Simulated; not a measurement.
# How the atoms sit in Bi₂Rh

Bi₂Rh (space group P2₁/c, No. 14); a = 6.908 Å, b = 6.807 Å, c = 6.958 Å and β = 117.6°. Cell and atoms were relaxed with PBEsol.

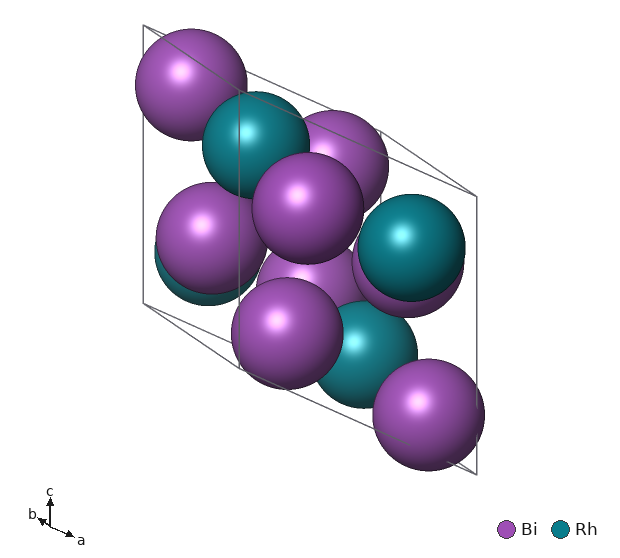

Balls are drawn so that nearest neighbours touch.

Of the 8 Bi atoms in the cell, 4 have three Rh neighbours, 2.68–2.69 Å away. The other 4 have three Rh and one Bi neighbours, three at 2.74–2.77 Å and one at 3.07 Å. Around each Rh lie six Bi, at the corners of a distorted octahedron, 2.68–2.77 Å away.

With 4 formula units in a cell of 290.1 Å³ the density is 11.92 g/cm³.

Measured cost: 12 min on 8 threads of Arm Neoverse V2, shared host (cell relaxation, PBEsol, Bi2Rh, 12 atoms, k-mesh 6×6×6, cutoff 1197.3 eV).
